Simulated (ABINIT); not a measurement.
# BaO (Fm-3m): G0W0 in ABINIT against the exchange cutoff

Aim: move the exchange cutoff of a G0W0 run on BaO (Fm-3m) over a wide range.

Method: LDA and many-body steps on it, plane waves, in ABINIT 10.8.3.

The database entry behind the starting cell differs from later determinations by our own check (about 0.7 % short), so it need not match the best structure at ambient conditions.

### 1. Set-up

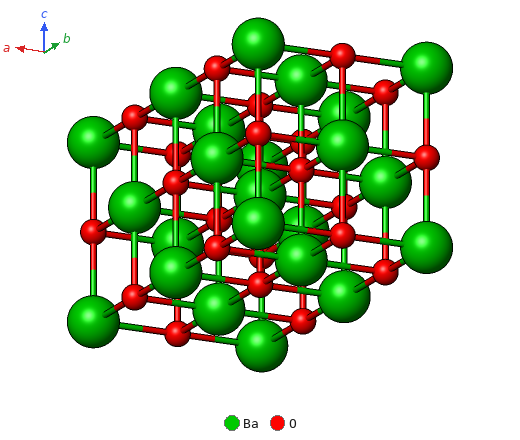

Start, viewed from a free direction; barium green, oxygen red. 1×2×1 cells are drawn. This picture shows the conventional cell, with its axes. Some periodic images of atoms are drawn too.

Structure file:

```cif
data_structure
_symmetry_space_group_name_H-M 'Fm-3m'
_symmetry_Int_Tables_number 225
_cell_length_a 5.5000
_cell_length_b 5.5000
_cell_length_c 5.5000
_cell_angle_alpha 90.000
_cell_angle_beta 90.000
_cell_angle_gamma 90.000
_cell_volume 166.38
loop_
_atom_site_label
_atom_site_type_symbol
_atom_site_symmetry_multiplicity
_atom_site_Wyckoff_symbol
_atom_site_fract_x
_atom_site_fract_y
_atom_site_fract_z
_atom_site_occupancy
Ba1 Ba 4 a 0.00000 0.00000 0.00000 1
O1 O 4 b 0.50000 0.00000 0.00000 1
```

The cell and positions come from the Crystallography Open Database and are kept as given unless a step says otherwise. Spin-orbit coupling is left out unless a step names it.

### 2. Screening, 4×4×4 mesh, 31 bands, screening to 106.1 eV

This step: ABINIT 10.8.3; RPA screening on LDA, plane waves, norm-conserving pseudopotentials.

The RPA dielectric matrix is built and inverted for each q.

File run.abi:

```
acell 3*1.0 Angstrom
rprim 
  -0.000000000000 2.750000000000 2.750000000000
  2.750000000000 -0.000000000000 2.750000000000
  2.750000000000 2.750000000000 -0.000000000000
ntypat 2
znucl 56 8
natom 2
typat 1 2
xred 
  0.000000000000 0.000000000000 0.000000000000
  0.500000000000 0.500000000000 0.500000000000
pp_dirpath "pseudos"
pseudos "Ba.upf, O.upf"
ecut 36
ngkpt 4 4 4
nshiftk 1
shiftk 0 0 0
kptopt 1
chksymbreak 0
istwfk *1
occopt 1
irdwfk 1
optdriver 3
nband 31
ecuteps 3.9
inclvkb 2
awtr 1
symchi 1
indata_prefix "in"
outdata_prefix "out"
tmpdata_prefix "tmp"
```

On the command line:

```console
$ OMP_NUM_THREADS=1 mpirun -n 4 abinit run.abi > log
```

What it wrote:

```text
.Version 10.8.3 of ABINIT. v10.8.2 released Aug 2026.

 Symmetries : space group Fm -3 m (#225); Bravais cF (face-center cubic)
[... echo of the input left out ...]
== DATASET  1 ==================================================================
-   mpi_nproc: 4, omp_nthreads: 1 (-1 if OMP is not activated)

--- !DatasetInfo
iteration_state: {dtset: 1, }
dimensions: {natom: 2, nkpt: 8, mband: 31, nsppol: 1, nspinor: 1, nspden: 1, mpw: 2914, }
cutoff_energies: {ecut:  36.0, pawecutdg:  -1.0, }
electrons: {nelect:   1.60000000E+01, charge:   0.00000000E+00, occopt:   1.00000000E+00, tsmear:   1.00000000E-02, }

 SCREENING: Calculation of the susceptibility and dielectric matrices

 Based on a program developped by R.W. Godby, V. Olevano, G. Onida, and L. Reining.
 Incorporated in ABINIT by V. Olevano, G.-M. Rignanese, and M. Torrent.
.Using double precision arithmetic ; gwpc =  8

[... cell and pseudopotentials left out ...]
--------------------------------------------------------------------------------

 ==== K-mesh for the wavefunctions ====
 Number of points in the irreducible wedge :     8
[... list of points left out ...]
 Together with 48 symmetry operations and time-reversal symmetry
 yields    64 points in the full Brillouin Zone.

 ==== Q-mesh for the screening function ====
 Number of points in the irreducible wedge :     8
[... list of points left out ...]
 Together with 48 symmetry operations and time-reversal symmetry
 yields    64 points in the full Brillouin Zone.

 setmesh: FFT mesh size selected  =    27x   27x   27
          total number of points  =        19683

 vcoul_init : cutoff-mode = AUXILIARY_FUNCTION
 q-points for optical limit:   1
     1)      0.000010    0.000020    0.000030

- screening: taking advantage of time-reversal symmetry
- Maximum band index for partially occupied states nbvw = 8
- Remaining bands to be divided among processors   nbcw = 23
- Number of bands treated by each node ~5

 Number of electrons calculated from density =   16.0000; Expected =   16.0000
 average of density, n =  0.057003
 r_s =    1.6119
 omega_plasma =   23.0305 [eV]

 calculating chi0 at frequencies [eV] :
  1    0.000000E+00    0.000000E+00
  2    0.000000E+00    2.303049E+01

--------------------------------------------------------------------------------
  q-point number  1        q = ( 0.000000, 0.000000, 0.000000) [r.l.u.]
--------------------------------------------------------------------------------
[... chi0 elements left out ...]
 For q-point:  0.000010 0.000020 0.000030
  dielectric constant =   4.3371
  dielectric constant without local fields =   4.8009

  Average fulfillment of the sum rule on Im[epsilon] for q-point    1 :     43.38  [%]
[... wings left out ...]
  q-point number  2        q = ( 0.250000, 0.000000, 0.000000) [r.l.u.]
--------------------------------------------------------------------------------
[... chi0 elements left out ...]
  Average fulfillment of the sum rule on Im[epsilon] for q-point    2 :     71.42  [%]

 [... 6 further q-points ...]
```

Wall time 4.3 s (4 MPI ranks of Arm Neoverse V2, shared host); peak memory 0.47 GiB; 17 s of CPU time.

This step gave:

* ε∞ with local fields, on this mesh, along the program's q direction: 4.337
* the same without local fields: 4.801
* plasma frequency: 23.03 eV
* plane waves in the screening matrix: 113

Local fields lower ε∞ by 10 %. On a Γ-centred mesh this coarse the value itself is usually too large, while a short band sum pulls it down.

### 3. 3.6 Ha

This step: G0W0 on LDA, plane waves, norm-conserving pseudopotentials.

Edit run.abi of step 2 so:

```diff
@@ -23,8 +23,17 @@
 irdwfk 1
-optdriver 3
+optdriver 4
 nband 31
+gwcalctyp 0
+ecutsigx 3.6
+symsigma 1
+nkptgw 2
+kptgw 
+  0.5000000000 0.5000000000 0.0000000000
+  0.0000000000 0.0000000000 0.0000000000
+bdgw 
+  6 10
+  6 12
 ecuteps 3.9
-inclvkb 2
-awtr 1
-symchi 1
+irdscr 1
+ppmodel 1
 indata_prefix "in"
```

What it wrote:

```text
.Version 10.8.3 of ABINIT. v10.8.2 released Aug 2026.

 Symmetries : space group Fm -3 m (#225); Bravais cF (face-center cubic)
[... echo of the input left out ...]
== DATASET  1 ==================================================================
-   mpi_nproc: 4, omp_nthreads: 1 (-1 if OMP is not activated)

--- !DatasetInfo
iteration_state: {dtset: 1, }
dimensions: {natom: 2, nkpt: 8, mband: 31, nsppol: 1, nspinor: 1, nspden: 1, mpw: 2914, }
cutoff_energies: {ecut:  36.0, pawecutdg:  -1.0, }
electrons: {nelect:   1.60000000E+01, charge:   0.00000000E+00, occopt:   1.00000000E+00, tsmear:   1.00000000E-02, }

 SIGMA: Calculation of the GW corrections

 Based on a program developped by R.W. Godby, V. Olevano, G. Onida, and L. Reining.
 Incorporated in ABINIT by V. Olevano, G.-M. Rignanese, and M. Torrent.
.Using double precision arithmetic ; gwpc =  8

[... cell and pseudopotentials left out ...]
--------------------------------------------------------------------------------

 ==== K-mesh for the wavefunctions ====
 Number of points in the irreducible wedge :     8
[... list of points left out ...]
 Together with 48 symmetry operations and time-reversal symmetry
 yields    64 points in the full Brillouin Zone.

 ==== Q-mesh for screening function ====
 Number of points in the irreducible wedge :     8
[... list of points left out ...]
 Together with 48 symmetry operations and time-reversal symmetry
 yields    64 points in the full Brillouin Zone.

 vcoul_init : cutoff-mode = AUXILIARY_FUNCTION
 q-points for optical limit:   1
     1)      0.000010    0.000020    0.000030
 setmesh: FFT mesh size selected  =    25x   25x   25
          total number of points  =        15625

 Number of electrons calculated from density =   16.0000; Expected =   16.0000
 average of density, n =  0.057003
 r_s =    1.6119
 omega_plasma =   23.0305 [eV]

 === KS Band Gaps ===
  >>>> For spin  1
   Minimum direct gap =   1.8012 [eV], located at k-point      :   0.5000  0.5000  0.0000
   Fundamental gap    =   1.8012 [eV], Top of valence bands at :   0.5000  0.5000  0.0000
                                       Bottom of conduction at :   0.5000  0.5000  0.0000
 SIGMA fundamental parameters:
 PLASMON POLE MODEL  1
 number of plane-waves for SigmaX                   89
 number of plane-waves for SigmaC and W             89
 number of plane-waves for wavefunctions          2891
 number of bands                                    31
 number of independent spin polarizations            1
 number of spinorial components                      1
 number of k-points in IBZ                           8
 number of q-points in IBZ                           8
 number of symmetry operations                      48
 number of k-points in BZ                           64
 number of q-points in BZ                           64
 number of frequencies for dSigma/dE                 9
 frequency step for dSigma/dE [eV]                0.25
 number of omega for Sigma on real axis              0
 max omega for Sigma on real axis  [eV]           0.00
 zcut for avoiding poles [eV]                     0.10

 EPSILON^-1 parameters (SCR file):
 dimension of the eps^-1 matrix on file            113
 dimension of the eps^-1 matrix used                89
 number of plane-waves for wavefunctions          2891
 number of bands                                    31
 number of q-points in IBZ                           8
 number of frequencies                               2
 number of real frequencies                          1
 number of imag frequencies                          1

 matrix elements of self-energy operator (all in [eV])

 Perturbative Calculation

--- !SelfEnergy_ee
iteration_state: {dtset: 1, }
kpoint     : [   0.500,    0.500,    0.000, ]
spin       : 1
KS_gap     :    1.801
QP_gap     :    1.478
Delta_QP_KS:   -0.323
data: !SigmaeeData |
     Band     E0 <VxcDFT>   SigX SigC(E0)      Z dSigC/dE  Sig(E)    E-E0       E
        6   5.226 -18.429 -21.146   4.746   0.774  -0.291 -16.858   1.572   6.798
        7   5.226 -18.429 -21.146   4.746   0.774  -0.291 -16.858   1.572   6.798
        8   5.446 -18.417 -21.027   4.594   0.779  -0.284 -16.871   1.546   6.992
        9   7.248  -9.085  -4.383  -3.261   0.849  -0.178  -7.862   1.223   8.471
       10  11.511 -11.877  -5.989  -3.363   0.840  -0.191  -9.758   2.120  13.631

--- !SelfEnergy_ee
iteration_state: {dtset: 1, }
kpoint     : [   0.000,    0.000,    0.000, ]
spin       : 1
KS_gap     :    3.878
QP_gap     :    3.925
Delta_QP_KS:    0.048
data: !SigmaeeData |
     Band     E0 <VxcDFT>   SigX SigC(E0)      Z dSigC/dE  Sig(E)    E-E0       E
        6   4.993 -18.277 -21.141   4.853   0.771  -0.297 -16.743   1.534   6.527
[...]
10  10.087 -10.115  -4.773  -3.479   0.844  -0.184  -8.542   1.572  11.659
       11  10.087 -10.115  -4.773  -3.479   0.844  -0.184  -8.542   1.572  11.659
       12  10.087 -10.115  -4.773  -3.479   0.844  -0.184  -8.542   1.572  11.659

== END DATASET(S) ==============================================================
================================================================================

 -outvars: echo values of variables after computation  --------
           etotal      0.0000000000E+00
            nband          31
             nkpt           8
          spgroup         225
 [... the other variables as echoed above ...]

 Calculation completed.
```

Wall time 2.4 s (4 MPI ranks); peak memory 0.11 GiB.

This step gave:

```
G0W0 gap on the points computed              : 1.479 eV
starting gap on the mesh                     : 1.801 eV
k of the valence top                         : 0.5, 0.5, 0
k of the conduction bottom                   : 0.5, 0.5, 0
Z at the valence top                         : 0.779
Z at the conduction bottom                   : 0.849
least direct G0W0 gap on the computed points : 1.479 eV
```

### 4. 7.2 Ha

Edit run.abi of step 3 so:

```diff
@@ -26,3 +26,3 @@
 gwcalctyp 0
-ecutsigx 3.6
+ecutsigx 7.2
 symsigma 1
```

What it wrote:

```text
.Version 10.8.3 of ABINIT. v10.8.2 released Aug 2026.

 Symmetries : space group Fm -3 m (#225); Bravais cF (face-center cubic)
[... echo of the input left out ...]
== DATASET  1 ==================================================================
-   mpi_nproc: 4, omp_nthreads: 1 (-1 if OMP is not activated)

--- !DatasetInfo
iteration_state: {dtset: 1, }
dimensions: {natom: 2, nkpt: 8, mband: 31, nsppol: 1, nspinor: 1, nspden: 1, mpw: 2914, }
cutoff_energies: {ecut:  36.0, pawecutdg:  -1.0, }
electrons: {nelect:   1.60000000E+01, charge:   0.00000000E+00, occopt:   1.00000000E+00, tsmear:   1.00000000E-02, }

 SIGMA: Calculation of the GW corrections

 Based on a program developped by R.W. Godby, V. Olevano, G. Onida, and L. Reining.
 Incorporated in ABINIT by V. Olevano, G.-M. Rignanese, and M. Torrent.
.Using double precision arithmetic ; gwpc =  8

[... cell and pseudopotentials left out ...]
--------------------------------------------------------------------------------

 ==== K-mesh for the wavefunctions ====
 Number of points in the irreducible wedge :     8
[... list of points left out ...]
 Together with 48 symmetry operations and time-reversal symmetry
 yields    64 points in the full Brillouin Zone.

 ==== Q-mesh for screening function ====
 Number of points in the irreducible wedge :     8
[... list of points left out ...]
 Together with 48 symmetry operations and time-reversal symmetry
 yields    64 points in the full Brillouin Zone.

 vcoul_init : cutoff-mode = AUXILIARY_FUNCTION
 q-points for optical limit:   1
     1)      0.000010    0.000020    0.000030
 setmesh: FFT mesh size selected  =    30x   30x   30
          total number of points  =        27000

 Number of electrons calculated from density =   16.0000; Expected =   16.0000
[...]
number of omega for Sigma on real axis              0
 max omega for Sigma on real axis  [eV]           0.00
 zcut for avoiding poles [eV]                     0.10

 EPSILON^-1 parameters (SCR file):
 dimension of the eps^-1 matrix on file            113
 dimension of the eps^-1 matrix used               113
 number of plane-waves for wavefunctions          2891
 number of bands                                    31
 number of q-points in IBZ                           8
 number of frequencies                               2
 number of real frequencies                          1
 number of imag frequencies                          1

 matrix elements of self-energy operator (all in [eV])

 Perturbative Calculation

--- !SelfEnergy_ee
iteration_state: {dtset: 1, }
kpoint     : [   0.500,    0.500,    0.000, ]
spin       : 1
KS_gap     :    1.801
QP_gap     :    2.555
Delta_QP_KS:    0.753
data: !SigmaeeData |
     Band     E0 <VxcDFT>   SigX SigC(E0)      Z dSigC/dE  Sig(E)    E-E0       E
        6   5.226 -18.429 -22.717   4.811   0.771  -0.297 -18.026   0.404   5.630
        7   5.226 -18.429 -22.717   4.811   0.771  -0.297 -18.026   0.404   5.630
        8   5.446 -18.417 -22.571   4.655   0.776  -0.289 -18.028   0.389   5.835
[...]
--- !SelfEnergy_ee
iteration_state: {dtset: 1, }
kpoint     : [   0.000,    0.000,    0.000, ]
spin       : 1
KS_gap     :    3.878
QP_gap     :    4.733
Delta_QP_KS:    0.855
data: !SigmaeeData |
     Band     E0 <VxcDFT>   SigX SigC(E0)      Z dSigC/dE  Sig(E)    E-E0       E
[...]
11  10.087 -10.115  -4.923  -3.477   0.844  -0.185  -8.668   1.447  11.534
       12  10.087 -10.115  -4.923  -3.477   0.844  -0.185  -8.668   1.447  11.534

== END DATASET(S) ==============================================================
================================================================================

 -outvars: echo values of variables after computation  --------
           etotal      0.0000000000E+00
            nband          31
             nkpt           8
          spgroup         225
 [... the other variables as echoed above ...]

 Calculation completed.
```

The job ended after 2.7 s (4 MPI ranks; peak memory 0.12 GiB; 10 s of CPU time).

Numbers from this step:

- G0W0 gap on the points computed: 2.555 eV
- starting gap on the mesh: 1.801 eV
- k of the valence top: 0.5, 0.5, 0
- k of the conduction bottom: 0.5, 0.5, 0
- Z at the valence top: 0.776
- Z at the conduction bottom: 0.848
- least direct G0W0 gap on the computed points: 2.555 eV

(Continued in part 2 of 2.)

[Paths, hosts, dates, memory and timing lines, banners, echoed tables and standing remarks are left out of the program output.]

[Logs are printed without paths, hosts, clocks, repeated set-up lines and the standing remarks that a program may print on its own settings, such as how far it seeks lower states.]

[Runs of the session that timed out or met a known fault of the program may be left out.]

[Hosts, paths, dates, database ids (printed as entryN), source tags and the programs' standing remarks are cut or masked in the printed files.]

[G0W0 gaps are taken among the corrected bands and points alone; a level outside them can change the order at an edge.]

[Where the unnamed code stands beside ABINIT at settings called matched, ABINIT's density can come from a denser mesh and the files from another edition; pairs whose starting gaps differed by over 0.03 eV were left out, so agreement reads better than it is.]
